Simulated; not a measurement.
# Structure of WO₃

WO₃ (space group P4/nmm, No. 129), a = 5.326 Å and c = 4.010 Å. The picture shows the structure after relaxing cell and atoms with PBE with D3(BJ) dispersion.

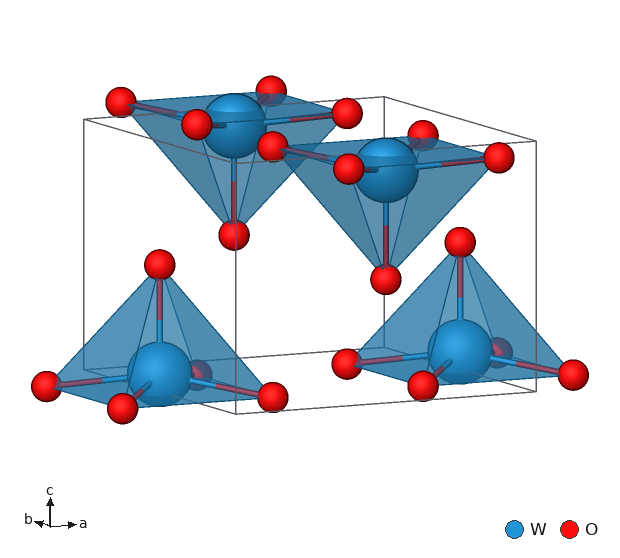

The W atoms sit inside the shaded polyhedra. Thin lines mark the conventional cell. Atoms beyond the cell are drawn where they complete the neighbours of those inside.

Each W has five O neighbours, one at 1.75 Å and four at 1.90 Å, at the corners of a distorted square pyramid. The WO₅ square pyramids share corners with one another. The bonds drawn link the atoms into layers; none run from one layer to the next.

The conventional cell holds 2 formula units in 113.7 Å³, which makes a density of 6.77 g/cm³.

Cost of the run (cell relaxation, PBE+D3(BJ), WO3, 8 atoms, k-mesh 6×6×8, cutoff 420 eV): 25 s of wall time on 8 threads of Intel Xeon at 2.70GHz, shared host.
